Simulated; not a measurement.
Ti₃O: geometry relaxation (part 1 of 2)

Ti₃O (slab, 4 atoms in the cell), computed with DFT r2SCAN, scalar-relativistic, plane waves, PAW, no spin polarisation.

The structure derives from an entry of the Crystallography Open Database. The input holds or restrains some coordinates. Forces given for the steps count only the free coordinates. It belongs to a series of runs on one base structure; here: O put at a bridge Ti-Ti site.

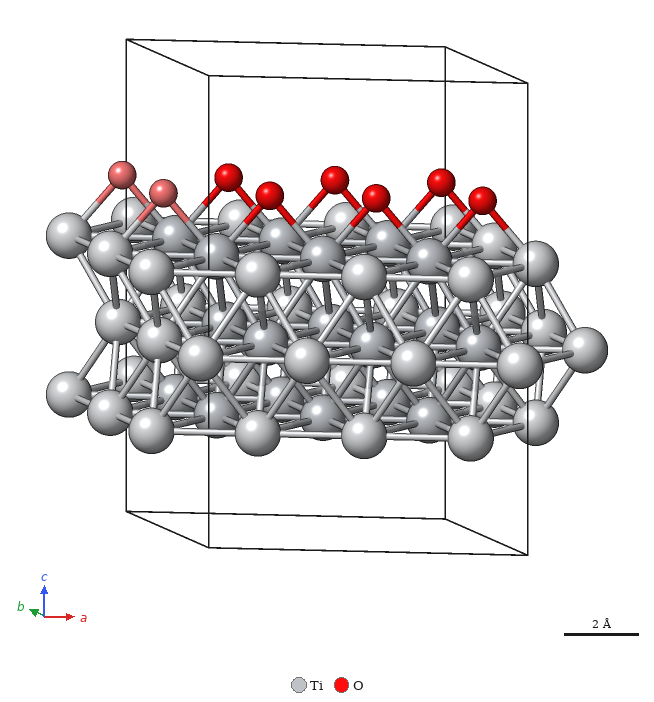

Figure 1. The starting structure (ball-and-stick view of the 3 × 2 repeat of the cell, with the vacuum cut short, seen slightly off an axis; neighbours outside the cell are drawn fainter). An atom can appear more than once, as a periodic image.

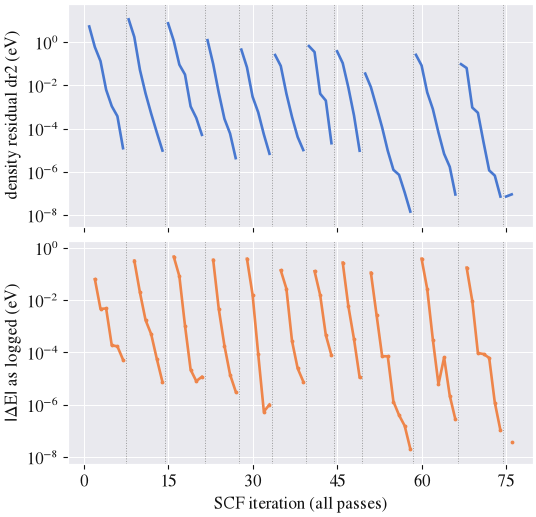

Figure 2. Convergence of the self-consistent field: density residual dr2 and size of the energy change against the SCF iteration. Dotted lines part the SCF passes that the log prints in full.

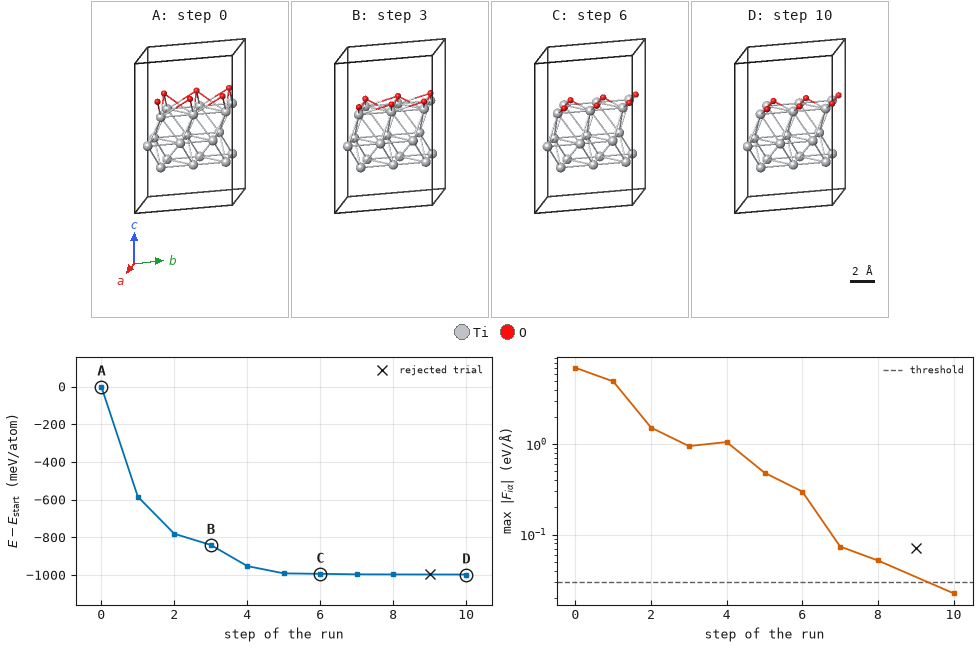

Figure 3. Frames of the restrained relaxation (ball-and-stick view of the 2 × 3 repeat of the cell, with the vacuum cut short, seen slightly off an axis) above the curves, on which the letters mark them (the first geometry is step 0 here and step 1 in the log).

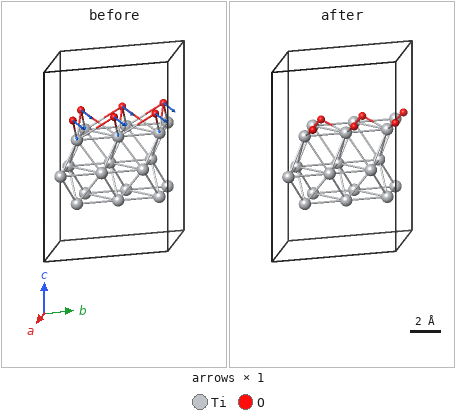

Figure 4. Before (left) and after (right) the restrained relaxation, at one scale (ball-and-stick view of the 2 × 3 repeat of the cell, with the vacuum cut short, seen slightly off an axis). The blue arrows give the displacements, at true length. After 10 geometry steps the energy has fallen by 997 meV per atom. Largest force component: 7 eV/Å at the start, 0.022 eV/Å at the end. The line search rejected the trial step at point 9 (counted from 0) and went back. O4 moves most: 1.03 Å. Largest moves by element: O 1.03 Å, Ti 0.26 Å. The cell doesn't change. Among the contacts that change: Ti3–O4 3.070 → 1.894 Å, Ti2–Ti3 2.786 → 3.035 Å, Ti1–Ti2 2.787 → 2.761 Å. New bonds form: Ti3–O4 (3.07 → 1.89 Å). Among the angles that change: Ti3–O4–Ti3 64.8° → 101.7°, Ti3–O4–Ti3 81.0° → 101.7°. (Atoms are counted from 1 in the order of the input.)

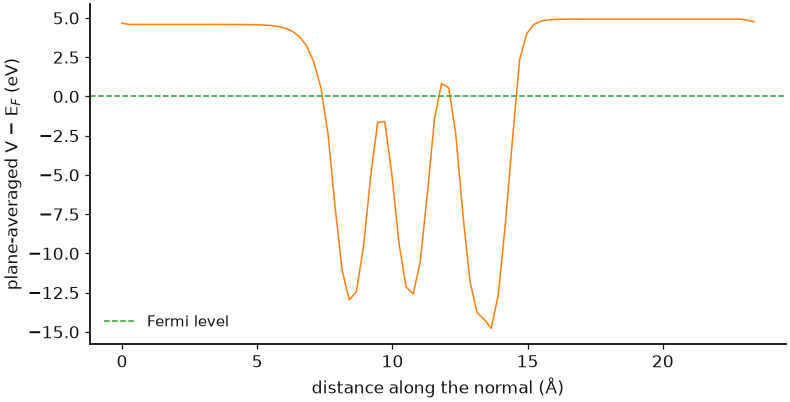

Figure 5. Plane average of the electrostatic potential energy of an electron across the cell, from the Fermi level. The vacuum level lies 4.92 eV above the Fermi level on the upper side and 4.58 eV on the lower.

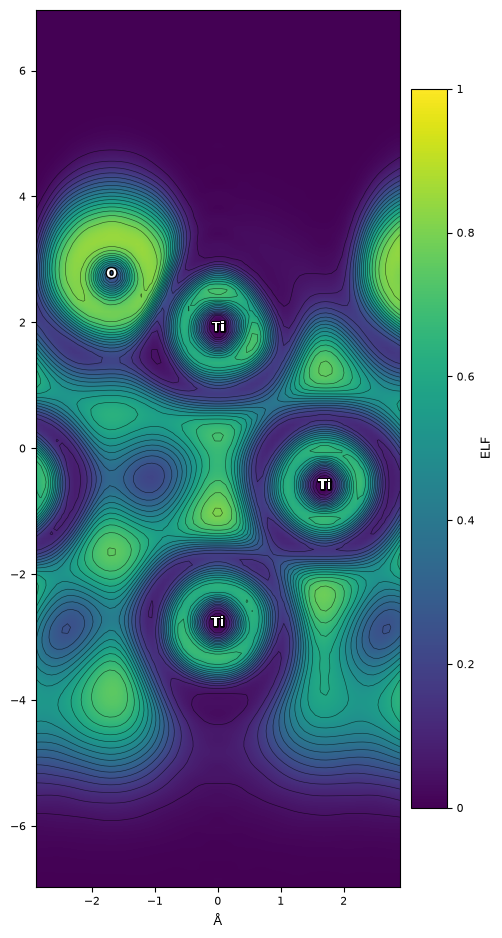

Figure 6. Electron localisation function on the (110) plane of the calculation cell, a cut from vacuum to vacuum. The section cuts through Ti and O sites. Ti–O (1.89 Å): the ELF peaks at about 0.80 in the valence shell of O, 0.6 Å from its nucleus, and drops to about 0.20 between the two atoms (a polar contact without a shared pair, in a metal). Ti–Ti (2.76 Å): the ELF is about 0.20 at the midpoint (no shared electron pair). Ti–Ti (3.02 Å): the ELF is about 0.40 at the midpoint (no localised pair between them). The strong features right at Ti lie inside the PAW spheres (semicore, d or f shells) and say nothing about bonding. The fields are those of the smooth PAW valence density.

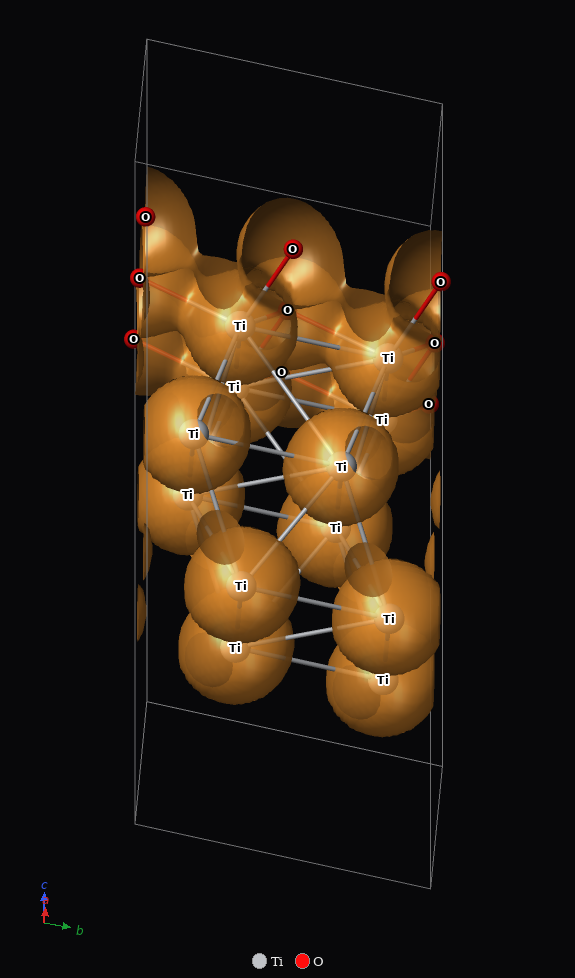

Figure 7. Isosurface of the valence electron density at 0.4 e/Å³ (orange), seen at an oblique angle. Sticks mark near contacts. At this value the density is joined into sheets; it holds about 80 % of the electrons treated as valence (semicore included). It is pinched off along the Ti–Ti (2.76 Å), Ti–Ti (2.94 Å) and Ti–Ti (3.02 Å) contacts. On the grid the lowest density along these lines, outside the cores, is 0.83 e/Å³ (Ti–O, 1.89 Å), 0.23 e/Å³ (Ti–Ti, 2.76 Å), 0.19 e/Å³ (Ti–Ti, 2.94 Å) and 0.19 e/Å³ (Ti–Ti, 3.02 Å).

The input that produced these results follows, with the program's output.

## The input
```yaml
crystal:
  lattice:
    - [2.9357969418, 0.0, 0.0]
    - [-1.4678984709, 2.542474732, 0.0]
    - [0.0, 0.0, 23.6361929089]
  atoms:
    - { symbol: Ti, position: [0.3333333333, 0.6666666667, 0.3596179821] }
    - { symbol: Ti, position: [0.6666666667, 0.3333333333, 0.4531964174] }
    - { symbol: Ti, position: [0.3333333333, 0.6666666667, 0.5467425937] }
    - { symbol: O, position: [-0.1666666667, -0.3333333333, 0.6195123501] }
basis:
  ecutwfc: 500
kpoints:
  mp_grid: { grid: [12, 12, 1] }
hamiltonian:
  xc: r2scan
scf:
  occupations: { method: gaussian, width: 0.1 }
output:
  forces: true
  eigenvalues: true
  write_density: true
  write_potential: true
  elf: true
  volumetric_format: npy
relax:
  adjacent_minimum: "off"
  f_tol: 0.03
  max_steps: 70
  constraints: [{ sites: [0] }]
efield:
  axis: 3
  dipole_correction: true
  ramp_width: 0.04
```

Launch command:
```bash
dft run input.yaml --threads 2 --pin off --max-ram 5120MiB --backend cpu --events-out ev --progress --plain --runs-dir out
```

## Output
```
Engine: dft, x86_64-unknown-linux-gnu
Pseudopotentials: kind: paw
Pseudopotential: Ti, paw, valence charge 12, recommended cutoff 500 eV (meta_gga), Ti.paw
Pseudopotential: O, paw, valence charge 6, recommended cutoff 500 eV (meta_gga), O.paw
Functional definition: r2SCAN
  parameter k0 = 0.174
  parameter k1 = 0.065
  parameter a1 = 4.9479
  exchange = r2scan_x(k0 = k0, k1 = k1, a1 = a1)
  correlation = r2scan_c
Crystal: 4 atoms, lattice volume = 176.425 Å³
Basis set: ecut = 500 eV, 4539 PW (Γ), exchange–correlation on 96×96×720 points (64 copies of the dense FFT grid, shifted against one another)
Bands: 26, of which v1, the nominal top of the filled ones, is band 21 counted from 1 (20 counted from 0)
Symmetry: 2 space group operations
Space group: Cm (ITA 8), of the structure as read, at distance tolerance 5.6e-5 Å
k-points: 43 of 144 (time reversal used)
Non-local potential: Ti, projectors of the file, l = 0: 3, l = 1: 2, l = 2: 3, l = 3: 1
Non-local potential: O, projectors of the file, l = 0: 2, l = 1: 2, l = 2: 1
PAW form: soft (Blöchl's): semilocal exchange-correlation on the pseudo side does not see the compensation charge
PAW frozen core: Ti, regenerated for the run's functional (the file was generated under x = pbe(κ = 0.804, μ = 0.2195149727645171), c = pbe(β = 0.06672455060314922))
PAW frozen core: O, regenerated for the run's functional (the file was generated under x = pbe(κ = 0.804, μ = 0.2195149727645171), c = pbe(β = 0.06672455060314922))
PAW one-centre angular grid: Ti, 590 points (default); XC on 160 Gauss nodes
PAW one-centre angular grid: O, 302 points (default); XC on 160 Gauss nodes
Initial density: superposition of atomic densities (neutral atoms: chi_scale 0, normalization atom), corrected by the library's trained network
Initial wavefunctions: pseudopotential atomic-orbital guess
Functional: x = r2scan, c = r2scan; τ floored in thin density (d = 2e-4 eV/Å³)
SCF iter   1: F=—  HF=-8078.964543 eV  |F-HF|=—  |Δ(HF+E_count)|=         —  Δρ=2.56e-2  dr2=5.25e0  dr2_τ=1.23e-1  ethr=1.77e-3  p=-0.188 e·Å  D=-1.92e-1 V/Å  ΔV_dip=4.55 eV  dr2_dipole=1.23e0  V_vac-E_F(+/−)=8.65/4.10 eV  ⟨swp⟩=7.9  Hψ=5732  notcnv=0
efield: sawtooth ramp at fractional position 0.9696 (placed from the atoms, in the widest stretch of the axis that holds none; the zero of the levels goes with the place), width 0.0400; the density the first Hamiltonian is built on has a dipole p = -0.188 e·Å; the dipole correction subtracts the counter field D = -1.92e-1 V/Å, which shifts the + side's vacuum level by +4.55 eV against the − side's; the planar-averaged density in the ramp window peaks in size at 3.3e-5 e/Å³
preconditioner: auto → LDOS  [metal: Δε(μ)=0.014 eV  Ē_g=4.644 eV  σ=0.100 eV  W_gap=0.08  n_scr=16 (ndim 8)  ℏωp=11.9 eV  f_vac=0.597  D(μ)=6.92/eV (n_scr^D=62)  β→1.0]
SCF iter   2: F=—  HF=-8078.902053 eV  |F-HF|=—  |Δ(HF+E_count)|=   6.25e-2  Δρ=1.59e-2  dr2=5.85e-1  dr2_τ=1.14e-1  ethr=1.77e-3  p=-0.198 e·Å  D=-2.04e-1 V/Å  ΔV_dip=4.81 eV  dr2_dipole=6.05e-2  V_vac-E_F(+/−)=9.25/4.44 eV  ⟨swp⟩=3.6  Hψ=2738  notcnv=0  defer=5
SCF iter   3: F=—  HF=-8078.897484 eV  |F-HF|=—  |Δ(HF+E_count)|=   4.57e-3  Δρ=4.98e-3  dr2=1.31e-1  dr2_τ=3.23e-3  ethr=1.39e-3  p=-0.195 e·Å  D=-2.00e-1 V/Å  ΔV_dip=4.73 eV  dr2_dipole=8.91e-3  V_vac-E_F(+/−)=9.18/4.45 eV  ⟨swp⟩=3.1  Hψ=1902  notcnv=0  defer=5
SCF iter   4: F=—  HF=-8078.892744 eV  |F-HF|=—  |Δ(HF+E_count)|=   4.74e-3  Δρ=1.24e-3  dr2=6.21e-3  dr2_τ=2.47e-4  ethr=3.12e-4  p=-0.195 e·Å  D=-2.00e-1 V/Å  ΔV_dip=4.73 eV  dr2_dipole=1.36e-3  V_vac-E_F(+/−)=9.26/4.54 eV  ⟨swp⟩=2.4  Hψ=1599  notcnv=0  defer=5
SCF iter   5: F=—  HF=-8078.892930 eV  |F-HF|=—  |Δ(HF+E_count)|=   1.85e-4  Δρ=5.18e-4  dr2=1.08e-3  dr2_τ=7.42e-5  ethr=1.48e-5  p=-0.193 e·Å  D=-1.98e-1 V/Å  ΔV_dip=4.68 eV  dr2_dipole=3.50e-5  V_vac-E_F(+/−)=9.26/4.59 eV  ⟨swp⟩=2.8  Hψ=1835  notcnv=0  defer=5
SCF iter   6: F=—  HF=-8078.893099 eV  |F-HF|=—  |Δ(HF+E_count)|=   1.69e-4  Δρ=2.23e-4  dr2=3.71e-4  dr2_τ=1.92e-6  ethr=2.56e-6  p=-0.192 e·Å  D=-1.97e-1 V/Å  ΔV_dip=4.66 eV  dr2_dipole=3.67e-5  V_vac-E_F(+/−)=9.27/4.61 eV  ⟨swp⟩=2.1  Hψ=1462  notcnv=0  defer=5
SCF iter   7: F=-8078.893158 eV  HF=-8078.893151 eV  |F-HF|=7.18e-6  |Δ(HF+E_count)|=   5.21e-5  Δρ=6.11e-5  dr2=1.23e-5  dr2_τ=3.10e-7  ethr=5.36e-8  p=-0.192 e·Å  D=-1.96e-1 V/Å  ΔV_dip=4.64 eV  dr2_dipole=4.69e-8  V_vac-E_F(+/−)=9.28/4.63 eV  ⟨swp⟩=17.2  Hψ=12432  notcnv=0
SCF 1 converged in 7 iterations: F = -8078.893158 eV  dr2 = 1.23e-5
  Residual-converged pass: ⟨swp⟩=1.0  Hψ=1292  notcnv=0  max |occ|·‖R‖ = 7.1e-9 eV (tolerance 1.0e-8 eV)  dr2=1.23e-5  dr2_τ=3.10e-7  dr2_onsite=2.52e-7  max |Δocc| = 4.5e-10
  greatest PAW one-centre occupation: 1.001 electrons in one spin orbital (limit 2), on the Ti atom at site 1 (counted from 0), in its partial waves of l = 1
relax step   1: F+E_penalty+E_count = -8078.89315804 eV  Δ(F+E_penalty+E_count) = +0.000e0 eV  max|allowed force component| = 7.007e0 eV/Å  Δτ_max = 0.0000 Å  (7 SCF iters, dr2 threshold 2.25e-5 eV, accepted)
Initial density: handed on by an earlier stage of this run
Initial wavefunctions: those handed on with the density
SCF iter   1: F=—  HF=-8080.926340 eV  |F-HF|=—  |Δ(HF+E_count)|=         —  Δρ=3.04e-2  dr2=1.12e1  dr2_τ=3.56e0  ethr=3.10e-3  p=-0.192 e·Å  D=-1.96e-1 V/Å  ΔV_dip=4.64 eV  dr2_dipole=2.77e0  V_vac-E_F(+/−)=9.05/4.41 eV  ⟨swp⟩=6.1  Hψ=4467  notcnv=0  defer=2
efield: sawtooth ramp at fractional position 0.9696 (handed on by an earlier solve), width 0.0400; the density the first Hamiltonian is built on has a dipole p = -0.192 e·Å; the dipole correction subtracts the counter field D = -1.96e-1 V/Å, which shifts the + side's vacuum level by +4.64 eV against the − side's; the planar-averaged density in the ramp window peaks in size at 4.6e-6 e/Å³
preconditioner: auto → LDOS  [metal: Δε(μ)=0.009 eV  Ē_g=3.390 eV  σ=0.100 eV  W_gap=0.05  n_scr=16 (ndim 8)  ℏωp=11.2 eV  f_vac=0.600  D(μ)=5.49/eV (n_scr^D=16)  β→1.0]
SCF iter   2: F=—  HF=-8081.247321 eV  |F-HF|=—  |Δ(HF+E_count)|=   3.21e-1  Δρ=1.07e-2  dr2=1.72e0  dr2_τ=6.99e-2  ethr=3.10e-3  p=-0.090 e·Å  D=-9.25e-2 V/Å  ΔV_dip=2.19 eV  dr2_dipole=7.09e-1  V_vac-E_F(+/−)=7.16/4.98 eV  ⟨swp⟩=2.6  Hψ=2092  notcnv=0  defer=5
SCF iter   3: F=—  HF=-8081.227925 eV  |F-HF|=—  |Δ(HF+E_count)|=   1.94e-2  Δρ=2.89e-3  dr2=5.17e-2  dr2_τ=1.04e-3  ethr=3.10e-3  p=-0.133 e·Å  D=-1.36e-1 V/Å  ΔV_dip=3.22 eV  dr2_dipole=1.17e-2  V_vac-E_F(+/−)=7.92/4.70 eV  ⟨swp⟩=2.0  Hψ=1543  notcnv=0  defer=5
SCF iter   4: F=—  HF=-8081.229621 eV  |F-HF|=—  |Δ(HF+E_count)|=   1.70e-3  Δρ=9.77e-4  dr2=4.17e-3  dr2_τ=2.52e-4  ethr=1.23e-4  p=-0.135 e·Å  D=-1.38e-1 V/Å  ΔV_dip=3.27 eV  dr2_dipole=3.19e-4  V_vac-E_F(+/−)=7.98/4.71 eV  ⟨swp⟩=2.0  Hψ=1503  notcnv=0  defer=5
SCF iter   5: F=—  HF=-8081.230114 eV  |F-HF|=—  |Δ(HF+E_count)|=   4.93e-4  Δρ=2.52e-4  dr2=4.84e-4  dr2_τ=1.34e-5  ethr=9.92e-6  p=-0.137 e·Å  D=-1.40e-1 V/Å  ΔV_dip=3.32 eV  dr2_dipole=1.62e-4  V_vac-E_F(+/−)=8.01/4.70 eV  ⟨swp⟩=2.1  Hψ=1625  notcnv=0  defer=5
SCF iter   6: F=—  HF=-8081.230169 eV  |F-HF|=—  |Δ(HF+E_count)|=   5.58e-5  Δρ=1.17e-4  dr2=6.53e-5  dr2_τ=1.40e-6  ethr=2.38e-7  p=-0.136 e·Å  D=-1.40e-1 V/Å  ΔV_dip=3.31 eV  dr2_dipole=5.95e-6  V_vac-E_F(+/−)=8.01/4.70 eV  ⟨swp⟩=16.4  Hψ=12283  notcnv=0
SCF iter   7: F=-8081.230169 eV  HF=-8081.230177 eV  |F-HF|=7.53e-6  |Δ(HF+E_count)|=   7.34e-6  Δρ=3.91e-5  dr2=9.56e-6  dr2_τ=2.30e-7  ethr=1.56e-7  p=-0.136 e·Å  D=-1.40e-1 V/Å  ΔV_dip=3.30 eV  dr2_dipole=4.83e-7  V_vac-E_F(+/−)=8.01/4.70 eV  ⟨swp⟩=15.3  Hψ=11719  notcnv=0
SCF 2 converged in 7 iterations: F = -8081.230169 eV  dr2 = 9.56e-6
[... from here on the iterations of each SCF are left out, up to the last one ...]
relax step   2: F+E_penalty+E_count = -8081.23016924 eV  Δ(F+E_penalty+E_count) = -2.337e0 eV  max|allowed force component| = 4.945e0 eV/Å  Δτ_max = 0.1930 Å  (7 SCF iters, dr2 threshold 1.00e-4 eV, accepted)
efield: sawtooth ramp at fractional position 0.9696 (handed on by an earlier solve), width 0.0400; the density the first Hamiltonian is built on has a dipole p = -0.136 e·Å; the dipole correction subtracts the counter field D = -1.40e-1 V/Å, which shifts the + side's vacuum level by +3.30 eV against the − side's; the planar-averaged density in the ramp window peaks in size at 3.1e-6 e/Å³
preconditioner: auto → LDOS  [metal: Δε(μ)=0.009 eV  Ē_g=4.052 eV  σ=0.100 eV  W_gap=0.05  n_scr=16 (ndim 8)  ℏωp=11.2 eV  f_vac=0.605  D(μ)=5.55/eV (n_scr^D=16)  β→1.0]
SCF 3 converged in 7 iterations: F = -8082.017442 eV  dr2 = 5.10e-5
  Residual-converged pass: ⟨swp⟩=1.0  Hψ=1290  notcnv=0  max |occ|·‖R‖ = 7.0e-9 eV (tolerance 1.0e-8 eV)  dr2=5.10e-5  dr2_τ=9.96e-7  dr2_onsite=1.24e-6  max |Δocc| = 1.4e-10
relax step   3: F+E_penalty+E_count = -8082.01744161 eV  Δ(F+E_penalty+E_count) = -7.873e-1 eV  max|allowed force component| = 1.526e0 eV/Å  Δτ_max = 0.1949 Å  (7 SCF iters, dr2 threshold 1.00e-4 eV, accepted)
efield: sawtooth ramp at fractional position 0.9696 (handed on by an earlier solve), width 0.0400; the density the first Hamiltonian is built on has a dipole p = -0.040 e·Å; the dipole correction subtracts the counter field D = -4.15e-2 V/Å, which shifts the + side's vacuum level by +0.98 eV against the − side's; the planar-averaged density in the ramp window peaks in size at 4.4e-6 e/Å³
preconditioner: auto → LDOS  [metal: Δε(μ)=0.021 eV  Ē_g=4.002 eV  σ=0.100 eV  W_gap=0.12  n_scr=16 (ndim 8)  ℏωp=11.2 eV  f_vac=0.615  D(μ)=5.20/eV (n_scr^D=16)  β→1.0]
SCF 4 converged in 6 iterations: F = -8082.254752 eV  dr2 = 4.27e-6
```

Cost: the r2SCAN relaxation behind this (4 atoms in its input) needed 91 s of wall time on 2 threads of AMD EPYC 9R45 (Zen 5), with a peak memory of 1 GiB. The host was shared with other jobs. The program was a development build.
